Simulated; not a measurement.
# C2H7NSi: one molecule under many settings

How do the results and run time of C2H7NSi respond when the settings are drawn wide?

Computed with an electronic-structure code, Gaussian basis. Level: the settings change from run to run.

### Step 1. The geometry

The geometry comes from an earlier relaxation with PBE0-D4 in a triple-zeta def2 set; it is a stationary point, not always the lowest conformer.

11 atoms, charge 0, spin multiplicity 1.

Atoms are counted from 1 here; the program's logs count them from 0.

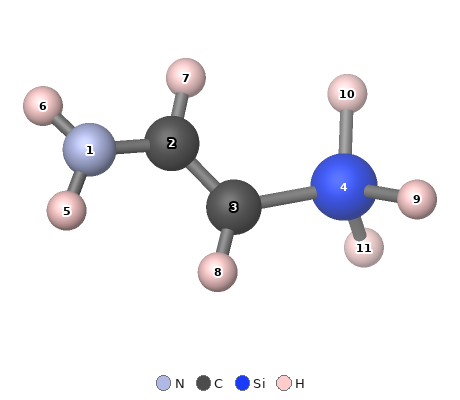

The structure; nitrogen light blue, carbon dark grey, silicon blue, hydrogen pink; atoms are numbered from 1 in the order of the file.

### Step 2. wB97/def2-TZVPP

in.yaml reads:

```yaml
crystal:
  periodic: [false, false, false]
  atoms:
    - {symbol: N, position_ang: [-1.218276, 1.435004, 1.158638]}
    - {symbol: C, position_ang: [-0.219396, 0.714519, 0.564824]}
    - {symbol: C, position_ang: [-0.363302, -0.355312, -0.233933]}
    - {symbol: Si, position_ang: [1.082743, -1.278642, -0.887586]}
    - {symbol: H, position_ang: [-2.156817, 1.302541, 0.821530]}
    - {symbol: H, position_ang: [-1.007857, 2.365615, 1.471164]}
    - {symbol: H, position_ang: [0.776336, 1.060366, 0.834432]}
    - {symbol: H, position_ang: [-1.373985, -0.677249, -0.483518]}
    - {symbol: H, position_ang: [1.107943, -2.701049, -0.440209]}
    - {symbol: H, position_ang: [2.326678, -0.613395, -0.406367]}
    - {symbol: H, position_ang: [1.111432, -1.309399, -2.378275]}
basis:
  gaussian: {orbitals: def2-TZVPP}
hamiltonian: {xc: {name: wB97}}
output: {forces: true}
```

Launch:

```
> dft run in.yaml --threads 2 --pin off --events-out ev --progress --plain --max-ram 4352MiB
```

The program printed:

```text
Functional definition: wB97
  name "wB97"
  cite "Chai & Head-Gordon, J. Chem. Phys. 128, 084106 (2008) doi:10.1063/1.2834918"
  cite "Becke, J. Chem. Phys. 107, 8554 (1997) doi:10.1063/1.475007"
  parameter omega = 0.4/bohr
  parameter cx1 = 1.13116
  parameter cx2 = -2.74915
  parameter cx3 = 12.0900
  parameter cx4 = -5.71642
  parameter css1 = -2.55352
  parameter css2 = 11.8926
  parameter css3 = -26.9452
  parameter css4 = 17.0927
  parameter cos1 = 3.99051
  parameter cos2 = -17.0066
  parameter cos3 = 1.07292
  parameter cos4 = 8.88211
  # The coefficients of nought are those of the uniform gas.
  exchange = spin_sum(e_x_unif_sr(omega)*poly(b97_u_x, 1, cx1, cx2, cx3, cx4)) + exact_x_lr(omega)
  correlation = spin_sum(e_c_pw_same_spin*poly(b97_u_same, 1, css1, css2, css3, css4))
      + integral(e_c_pw_opposite_spin*poly(b97_u_opposite, 1, cos1, cos2, cos3, cos4))
1216 factors; their error is unknown
406 factors; integrals over basis functions are off by at most 2.8e-5 eV
mean field evaluation 1: about -11551.9634 eV, gradient 4.3e1 eV
mean field evaluation 2: about -11553.9848 eV, gradient 3.1e1 eV
mean field evaluation 4: about -11555.9505 eV, gradient 1.7e0 eV
mean field evaluation 8: about -11555.9616 eV, gradient 8.9e-2 eV
mean field evaluation 16: about -11555.9303 eV, gradient 2.0e-4 eV
mean field -11555.93026376 eV, -424.6726043023 hartree, gradient 3.9e-5 eV, S^2 0.000000; 0 other end points of the search recorded, 0 dependent functions left out
the calculation of the forces begins
reference -11555.93025224 eV, -424.6726038788 hartree; 20, 20 occupied and 213, 213 virtual orbitals, 1216 factors
Total energy: -11555.93025224 eV, -424.6726038788 hartree
Atom 0 at    -1.218276     1.435004     1.158638 Å, force    -0.278930     0.217990     0.132022 eV/Å
Atom 1 at    -0.219396     0.714519     0.564824 Å, force     0.227047    -0.247300    -0.160328 eV/Å
Atom 2 at    -0.363302    -0.355312    -0.233933 Å, force    -0.041927     0.037092     0.019103 eV/Å
Atom 3 at     1.082743    -1.278642    -0.887586 Å, force     0.127771    -0.095105    -0.073391 eV/Å
Atom 4 at    -2.156817     1.302541     0.821530 Å, force     0.023866     0.002695     0.007151 eV/Å
Atom 5 at    -1.007857     2.365615     1.471164 Å, force    -0.015290    -0.027712    -0.002541 eV/Å
Atom 6 at     0.776336     1.060366     0.834432 Å, force     0.037637     0.016219     0.004403 eV/Å
Atom 7 at    -1.373985    -0.677249    -0.483518 Å, force    -0.013913     0.027534     0.026577 eV/Å
Atom 8 at     1.107943    -2.701049    -0.440209 Å, force    -0.006620     0.083374    -0.016167 eV/Å
Atom 9 at     2.326678    -0.613395    -0.406367 Å, force    -0.055515    -0.024667    -0.018330 eV/Å
Atom 10 at     1.111432    -1.309399    -2.378275 Å, force    -0.004127     0.009880     0.081501 eV/Å
Dipole moment:    -0.323364     0.505718     0.188102 e Å
```

It took 8 s on 2 threads of Arm Neoverse V2, shared host; peak memory 0.4 GiB.

Largest force 0.378 eV/Å, dipole 3.02 D.

### Step 3. B3LYP/cc-pVTZ-DK

This run has atoms shaken by 0.08 Å, a grid of angular degree 23, the search for lower states set to light.

in.yaml reads:

```yaml
crystal:
  periodic: [false, false, false]
  atoms:
    - {symbol: N, position_ang: [-1.170961, 1.583223, 1.233668]}
    - {symbol: C, position_ang: [-0.306313, 0.755670, 0.499524]}
    - {symbol: C, position_ang: [-0.436831, -0.328150, -0.263094]}
    - {symbol: Si, position_ang: [1.046255, -1.132720, -0.874942]}
    - {symbol: H, position_ang: [-2.142825, 1.252629, 0.798715]}
    - {symbol: H, position_ang: [-1.035144, 2.422240, 1.310826]}
    - {symbol: H, position_ang: [0.825436, 1.011624, 0.895771]}
    - {symbol: H, position_ang: [-1.286141, -0.645441, -0.463673]}
    - {symbol: H, position_ang: [1.016309, -2.693457, -0.338628]}
    - {symbol: H, position_ang: [2.362379, -0.628266, -0.522582]}
    - {symbol: H, position_ang: [1.165688, -1.299831, -2.414502]}
basis:
  gaussian: {orbitals: cc-pVTZ-DK, final_grid: {core_spheres: 8, valence_spheres: 7, degree: 23}}
hamiltonian: {xc: {name: B3LYP}}
scf: {lower_state_search: light}
output: {forces: true}
```

Launched as before.

The program printed:

```text
Functional definition: B3LYP
  name "B3LYP"
  cite "Stephens, Devlin, Chabalowski & Frisch, J. Phys. Chem. 98, 11623 (1994) doi:10.1021/j100096a001"
  cite "Becke, Phys. Rev. A 38, 3098 (1988) doi:10.1103/PhysRevA.38.3098"
  cite "Lee, Yang & Parr, Phys. Rev. B 37, 785 (1988) doi:10.1103/PhysRevB.37.785"
  cite "Vosko, Wilk & Nusair, Can. J. Phys. 58, 1200 (1980) doi:10.1139/p80-159"
  parameter a0 = 0.2
  parameter ax = 0.72
  parameter ac = 0.81
  exchange = (1 - a0 - ax)*slater_x + ax*b88_x + a0*exact_x
  correlation = (1 - ac)*vwn_rpa_c + ac*lyp_c
1213 factors; their error is unknown
mean field evaluation 1: about -11563.6750 eV, gradient 6.8e1 eV
mean field evaluation 2: about -11557.2542 eV, gradient 8.2e1 eV
mean field evaluation 4: about -11573.2396 eV, gradient 4.6e0 eV
mean field evaluation 8: about -11573.2890 eV, gradient 2.4e-1 eV
mean field evaluation 16: about -11573.3001 eV, gradient 2.1e-4 eV
mean field -11573.30011514 eV, -425.3109345670 hartree, gradient 6.7e-5 eV, S^2 0.000000; 0 other end points of the search recorded, 0 dependent functions left out
the calculation of the forces begins
reference -11573.30037320 eV, -425.3109440503 hartree; 20, 20 occupied and 202, 202 virtual orbitals, 1213 factors
Total energy: -11573.30037320 eV, -425.3109440503 hartree
Relativity: scalar
Atom 0 at    -1.170961     1.583223     1.233668 Å, force    -5.339946   -14.877270    -3.899049 eV/Å
Atom 1 at    -0.306313     0.755670     0.499524 Å, force     4.582701     2.186063     3.042908 eV/Å
Atom 2 at    -0.436831    -0.328150    -0.263094 Å, force     6.388267     3.744305     2.126034 eV/Å
Atom 3 at     1.046255    -1.132720    -0.874942 Å, force     0.632675    -3.611963    -1.127662 eV/Å
Atom 4 at    -2.142825     1.252629     0.798715 Å, force     2.080199     1.987383     1.866510 eV/Å
Atom 5 at    -1.035144     2.422240     1.310826 Å, force     1.988083    11.430231     0.776734 eV/Å
Atom 6 at     0.825436     1.011624     0.895771 Å, force    -2.534296    -0.416554    -1.435569 eV/Å
Atom 7 at    -1.286141    -0.645441    -0.463673 Å, force    -7.787750    -2.983922    -2.102200 eV/Å
Atom 8 at     1.016309    -2.693457    -0.338628 Å, force     0.099406     1.743664    -0.632389 eV/Å
Atom 9 at     2.362379    -0.628266    -0.522582 Å, force     0.261128     0.574425     0.491650 eV/Å
Atom 10 at     1.165688    -1.299831    -2.414502 Å, force    -0.370467     0.223639     0.893032 eV/Å
Dipole moment:    -0.369289     0.556290     0.122386 e Å
```

Wall time 3.4 s (2 threads of Arm Neoverse V2, shared host); peak memory 0.51 GiB.

Largest force 16.280 eV/Å, dipole 3.26 D.

### Step 4. wB97/aug-pcseg-2

This run has relativity set to scalar.

in.yaml reads:

```yaml
crystal:
  periodic: [false, false, false]
  atoms:
    - {symbol: N, position_ang: [-1.218276, 1.435004, 1.158638]}
    - {symbol: C, position_ang: [-0.219396, 0.714519, 0.564824]}
    - {symbol: C, position_ang: [-0.363302, -0.355312, -0.233933]}
    - {symbol: Si, position_ang: [1.082743, -1.278642, -0.887586]}
    - {symbol: H, position_ang: [-2.156817, 1.302541, 0.821530]}
    - {symbol: H, position_ang: [-1.007857, 2.365615, 1.471164]}
    - {symbol: H, position_ang: [0.776336, 1.060366, 0.834432]}
    - {symbol: H, position_ang: [-1.373985, -0.677249, -0.483518]}
    - {symbol: H, position_ang: [1.107943, -2.701049, -0.440209]}
    - {symbol: H, position_ang: [2.326678, -0.613395, -0.406367]}
    - {symbol: H, position_ang: [1.111432, -1.309399, -2.378275]}
basis:
  gaussian: {orbitals: aug-pcseg-2}
hamiltonian: {xc: {name: wB97}, pseudopotentials: {relativity: scalar}}
output: {forces: true}
```

Same command.

The program printed:

```text
Functional definition: wB97
  name "wB97"
  cite "Chai & Head-Gordon, J. Chem. Phys. 128, 084106 (2008) doi:10.1063/1.2834918"
  cite "Becke, J. Chem. Phys. 107, 8554 (1997) doi:10.1063/1.475007"
  parameter omega = 0.4/bohr
  parameter cx1 = 1.13116
  parameter cx2 = -2.74915
  parameter cx3 = 12.0900
  parameter cx4 = -5.71642
  parameter css1 = -2.55352
  parameter css2 = 11.8926
  parameter css3 = -26.9452
  parameter css4 = 17.0927
  parameter cos1 = 3.99051
  parameter cos2 = -17.0066
  parameter cos3 = 1.07292
  parameter cos4 = 8.88211
  # The coefficients of nought are those of the uniform gas.
  exchange = spin_sum(e_x_unif_sr(omega)*poly(b97_u_x, 1, cx1, cx2, cx3, cx4)) + exact_x_lr(omega)
  correlation = spin_sum(e_c_pw_same_spin*poly(b97_u_same, 1, css1, css2, css3, css4))
      + integral(e_c_pw_opposite_spin*poly(b97_u_opposite, 1, cos1, cos2, cos3, cos4))
1353 factors; their error is unknown
819 factors; integrals over basis functions are off by at most 3.8e-5 eV
mean field evaluation 1: about -11567.8045 eV, gradient 4.7e1 eV
mean field evaluation 2: about -11570.1936 eV, gradient 3.4e1 eV
mean field evaluation 4: about -11572.6464 eV, gradient 1.8e0 eV
mean field evaluation 8: about -11572.6589 eV, gradient 9.1e-2 eV
mean field evaluation 16: about -11572.6135 eV, gradient 1.3e-4 eV
mean field -11572.61345460 eV, -425.2857002573 hartree, gradient 3.2e-5 eV, S^2 0.000000; 0 other end points of the search recorded, 0 dependent functions left out
the calculation of the forces begins
reference -11572.61343384 eV, -425.2856994943 hartree; 20, 20 occupied and 329, 329 virtual orbitals, 1353 factors
Total energy: -11572.61343384 eV, -425.2856994943 hartree
Relativity: scalar
Atom 0 at    -1.218276     1.435004     1.158638 Å, force    -0.303628     0.233623     0.122014 eV/Å
Atom 1 at    -0.219396     0.714519     0.564824 Å, force     0.268186    -0.287404    -0.189242 eV/Å
Atom 2 at    -0.363302    -0.355312    -0.233933 Å, force    -0.045294     0.060535     0.038436 eV/Å
Atom 3 at     1.082743    -1.278642    -0.887586 Å, force     0.129323    -0.088368    -0.069972 eV/Å
Atom 4 at    -2.156817     1.302541     0.821530 Å, force     0.043724     0.005695     0.017019 eV/Å
Atom 5 at    -1.007857     2.365615     1.471164 Å, force    -0.017858    -0.050200    -0.007342 eV/Å
Atom 6 at     0.776336     1.060366     0.834432 Å, force     0.009847     0.005065    -0.004010 eV/Å
Atom 7 at    -1.373985    -0.677249    -0.483518 Å, force     0.014371     0.033234     0.031924 eV/Å
Atom 8 at     1.107943    -2.701049    -0.440209 Å, force    -0.011380     0.110337    -0.022529 eV/Å
Atom 9 at     2.326678    -0.613395    -0.406367 Å, force    -0.078684    -0.034750    -0.025569 eV/Å
Atom 10 at     1.111432    -1.309399    -2.378275 Å, force    -0.008606     0.012233     0.109272 eV/Å
Dipole moment:    -0.315150     0.489583     0.178458 e Å
```

Run time: 20 s. Hardware: 2 threads of Arm Neoverse V2, shared host; peak memory 1.1 GiB.

Largest force 0.436 eV/Å, dipole 2.93 D.

### Step 5. r2SCANh/def2-TZVPP

Set apart from the defaults: atoms shaken by 0.15 Å, a point charge of 1.00 e beside it, D3(BJ) dispersion.

in.yaml reads:

```yaml
crystal:
  periodic: [false, false, false]
  atoms:
    - {symbol: N, position_ang: [-1.144670, 1.461632, 1.109101]}
    - {symbol: C, position_ang: [-0.283913, 0.598495, 0.426246]}
    - {symbol: C, position_ang: [-0.478866, -0.225177, -0.134598]}
    - {symbol: Si, position_ang: [1.066252, -1.383177, -0.859247]}
    - {symbol: H, position_ang: [-2.402435, 1.508875, 0.921276]}
    - {symbol: H, position_ang: [-1.173170, 2.452359, 1.351232]}
    - {symbol: H, position_ang: [0.961747, 1.130016, 0.818608]}
    - {symbol: H, position_ang: [-1.637412, -0.691402, -0.521687]}
    - {symbol: H, position_ang: [1.125982, -2.925600, -0.390918]}
    - {symbol: H, position_ang: [2.087790, -0.605573, -0.282026]}
    - {symbol: H, position_ang: [1.313225, -1.425277, -2.362715]}
basis:
  gaussian: {orbitals: def2-TZVPP, point_charges: [{charge: 1.00, position_ang: [6.646, -0.581, 0.139]}]}
hamiltonian: {xc: {name: r2SCANh}, dispersion: d3bj}
```

Launched as before.

The program printed:

```text
Warning: the engine holds no damping parameters fitted to this dispersion correction and functional, so the run takes those fitted to r2scanh beside the three-body term, which d3bj leaves out (hamiltonian.dispersion, under Limitations)
Functional definition: r2SCANh
  name "r2SCANh"
  cite "Bursch, Neugebauer, Ehlert & Grimme, J. Chem. Phys. 156, 134105 (2022) doi:10.1063/5.0086040"
  cite "Furness, Kaplan, Ning, Perdew & Sun, J. Phys. Chem. Lett. 11, 8208 (2020) doi:10.1021/acs.jpclett.0c02405"
  cite "Furness, Kaplan, Ning, Perdew & Sun, J. Phys. Chem. Lett. 11, 9248 (2020) doi:10.1021/acs.jpclett.0c03077"
  parent r2scan
  parameter a = 0.1
  parameter k0 = 0.174
  parameter k1 = 0.065
  parameter a1 = 4.9479
  exchange = (1 - a)*r2scan_x(k0 = k0, k1 = k1, a1 = a1) + a*exact_x
  correlation = r2scan_c
1216 factors; their error is unknown
mean field evaluation 1: about -11527.3498 eV, gradient 8.8e1 eV
mean field evaluation 2: about -11449.2818 eV, gradient 1.8e2 eV
mean field evaluation 4: about -11544.3780 eV, gradient 1.2e1 eV
mean field evaluation 8: about -11544.7503 eV, gradient 3.1e-1 eV
mean field evaluation 16: about -11544.7416 eV, gradient 2.3e-4 eV
mean field -11544.74157297 eV, -424.2614274998 hartree, gradient 1.3e-5 eV, S^2 0.000000; 0 other end points of the search recorded, 0 dependent functions left out
reference -11544.74158566 eV, -424.2614279662 hartree; 20, 20 occupied and 213, 213 virtual orbitals, 1216 factors
Total energy: -11544.80477805 eV, -424.2637502436 hartree
```

Run time: 4.8 s. Hardware: 2 threads of Arm Neoverse V2, shared host; peak memory 0.4 GiB.

### Step 6. B2PLYP/x2c-TZVPPall

This run has unrestricted orbitals, density fitting with cc-pVTZ-jkfit.

in.yaml reads:

```yaml
crystal:
  periodic: [false, false, false]
  atoms:
    - {symbol: N, position_ang: [-1.218276, 1.435004, 1.158638]}
    - {symbol: C, position_ang: [-0.219396, 0.714519, 0.564824]}
    - {symbol: C, position_ang: [-0.363302, -0.355312, -0.233933]}
    - {symbol: Si, position_ang: [1.082743, -1.278642, -0.887586]}
    - {symbol: H, position_ang: [-2.156817, 1.302541, 0.821530]}
    - {symbol: H, position_ang: [-1.007857, 2.365615, 1.471164]}
    - {symbol: H, position_ang: [0.776336, 1.060366, 0.834432]}
    - {symbol: H, position_ang: [-1.373985, -0.677249, -0.483518]}
    - {symbol: H, position_ang: [1.107943, -2.701049, -0.440209]}
    - {symbol: H, position_ang: [2.326678, -0.613395, -0.406367]}
    - {symbol: H, position_ang: [1.111432, -1.309399, -2.378275]}
basis:
  gaussian: {orbitals: x2c-TZVPPall, fitting: {mean_field: cc-pVTZ-jkfit}}
magnetization: {spin_polarized: true, initial_magnetization: 0}
hamiltonian: {xc: {name: B2PLYP}}
output: {forces: true}
```

Same command.

The program printed:

```text
Functional definition: B2PLYP
  name "B2PLYP"
  cite "Grimme, J. Chem. Phys. 124, 034108 (2006) doi:10.1063/1.2148954"
  cite "Becke, Phys. Rev. A 38, 3098 (1988) doi:10.1103/PhysRevA.38.3098"
  cite "Lee, Yang & Parr, Phys. Rev. B 37, 785 (1988) doi:10.1103/PhysRevB.37.785"
  parameter a = 0.53
  parameter c = 0.27
  exchange = (1 - a)*b88_x + a*exact_x
  correlation = (1 - c)*lyp_c + c*(mp2_os + mp2_ss)
568 factors; integrals over basis functions are off by at most 9.9e-1 eV
mean field evaluation 1: about -11557.2400 eV, gradient 3.5e1 eV
mean field evaluation 2: about -11557.2408 eV, gradient 3.5e1 eV
mean field evaluation 4: about -11562.5049 eV, gradient 2.0e0 eV
mean field evaluation 8: about -11562.5262 eV, gradient 5.1e-2 eV
mean field evaluation 16: about -11562.5262 eV, gradient 3.3e-6 eV
mean field -11562.52618371 eV, -424.9149998898 hartree, gradient 3.3e-6 eV, S^2 0.000000; 0 other end points of the search recorded, 0 dependent functions left out
8 core orbitals not correlated: weight in the atoms' cores, before any rotation towards them, 1.000 or more for the frozen orbitals, at most 0.000 for the correlated occupied ones
reference -11562.52635614 eV, -424.9150062263 hartree; 12, 12 occupied and 213, 213 virtual orbitals, 568 factors
second order -22.08789466 eV of doubles, -0.00000000 eV of singles
the calculation of the forces begins
Total energy: -11568.49008770 eV, -425.1341693187 hartree
Relativity: scalar
Atom 0 at    -1.218276     1.435004     1.158638 Å, force    -0.250896     0.180443     0.172812 eV/Å
Atom 1 at    -0.219396     0.714519     0.564824 Å, force     0.342276     0.046765     0.003874 eV/Å
Atom 2 at    -0.363302    -0.355312    -0.233933 Å, force    -0.140373    -0.177066    -0.128424 eV/Å
Atom 3 at     1.082743    -1.278642    -0.887586 Å, force     0.206899    -0.144105    -0.098668 eV/Å
Atom 4 at    -2.156817     1.302541     0.821530 Å, force     0.048169     0.029722     0.011731 eV/Å
Atom 5 at    -1.007857     2.365615     1.471164 Å, force    -0.028058    -0.043215    -0.031553 eV/Å
Atom 6 at     0.776336     1.060366     0.834432 Å, force    -0.124721    -0.035128    -0.027967 eV/Å
Atom 7 at    -1.373985    -0.677249    -0.483518 Å, force     0.093582     0.050265     0.033766 eV/Å
Atom 8 at     1.107943    -2.701049    -0.440209 Å, force    -0.004442     0.159674    -0.049375 eV/Å
Atom 9 at     2.326678    -0.613395    -0.406367 Å, force    -0.135872    -0.073114    -0.053520 eV/Å
Atom 10 at     1.111432    -1.309399    -2.378275 Å, force    -0.006562     0.005758     0.167324 eV/Å
Dipole moment:    -0.329738     0.501591     0.189810 e Å
```

It took 17 s on 2 threads of Arm Neoverse V2, shared host; peak memory 0.96 GiB.

Largest force 0.354 eV/Å, dipole 3.02 D, ⟨S²⟩ 0.000.

### Step 7. wB97X/aug-cc-pVTZ

Set apart from the defaults: atoms shaken by 0.03 Å, density fitting with def2-universal-jkfit.

in.yaml reads:

```yaml
crystal:
  periodic: [false, false, false]
  atoms:
    - {symbol: N, position_ang: [-1.205265, 1.393339, 1.176916]}
    - {symbol: C, position_ang: [-0.275578, 0.719407, 0.567856]}
    - {symbol: C, position_ang: [-0.344816, -0.371736, -0.259780]}
    - {symbol: Si, position_ang: [1.113756, -1.300508, -0.892247]}
    - {symbol: H, position_ang: [-2.175036, 1.261383, 0.820524]}
    - {symbol: H, position_ang: [-0.996634, 2.340469, 1.449111]}
    - {symbol: H, position_ang: [0.727105, 1.043067, 0.825813]}
    - {symbol: H, position_ang: [-1.355542, -0.657173, -0.475417]}
    - {symbol: H, position_ang: [1.133717, -2.713517, -0.449438]}
    - {symbol: H, position_ang: [2.356104, -0.622250, -0.418144]}
    - {symbol: H, position_ang: [1.091027, -1.322425, -2.376885]}
basis:
  gaussian: {orbitals: aug-cc-pVTZ, fitting: {mean_field: def2-universal-jkfit}}
hamiltonian: {xc: {name: wB97X}}
```

The command is unchanged.

The program printed:

```text
Functional definition: wB97X
  name "wB97X"
  cite "Chai & Head-Gordon, J. Chem. Phys. 128, 084106 (2008) doi:10.1063/1.2834918"
  cite "Becke, J. Chem. Phys. 107, 8554 (1997) doi:10.1063/1.475007"
  parameter omega = 0.3/bohr
  parameter cx = 0.157706
  parameter cx1 = 0.726479
  parameter cx2 = 1.04760
  parameter cx3 = -5.70635
  parameter cx4 = 13.2794
  parameter css1 = -4.33879
  parameter css2 = 18.2308
  parameter css3 = -31.7430
  parameter css4 = 17.2901
  parameter cos1 = 2.37031
  parameter cos2 = -11.3995
  parameter cos3 = 6.58405
  parameter cos4 = -3.78132
  # The coefficients of nought are those of the uniform gas.
  exchange = spin_sum(e_x_unif_sr(omega)*poly(b97_u_x, 1 - cx, cx1, cx2, cx3, cx4)) + cx*exact_x_sr(omega)
      + exact_x_lr(omega)
  correlation = spin_sum(e_c_pw_same_spin*poly(b97_u_same, 1, css1, css2, css3, css4))
      + integral(e_c_pw_opposite_spin*poly(b97_u_opposite, 1, cos1, cos2, cos3, cos4))
481 factors; integrals over basis functions are off by at most 1.1e0 eV
481 factors; integrals over basis functions are off by at most 6.6e-4 eV
mean field evaluation 1: about -11549.9717 eV, gradient 5.0e1 eV
mean field evaluation 2: about -11552.2744 eV, gradient 3.9e1 eV
mean field evaluation 4: about -11555.5078 eV, gradient 1.6e0 eV
mean field evaluation 8: about -11555.5198 eV, gradient 3.7e-2 eV
mean field evaluation 16: about -11555.5198 eV, gradient 4.6e-5 eV
mean field -11555.51982326 eV, -424.6575208920 hartree, gradient 4.6e-5 eV, S^2 0.000000; 0 other end points of the search recorded, 0 dependent functions left out
reference -11555.51976529 eV, -424.6575187617 hartree; 20, 20 occupied and 329, 329 virtual orbitals, 481 factors
Total energy: -11555.51976529 eV, -424.6575187617 hartree
```

Wall time 13 s (2 threads of Arm Neoverse V2, shared host); peak memory 0.97 GiB.

(Continued in part 2 of 2.)
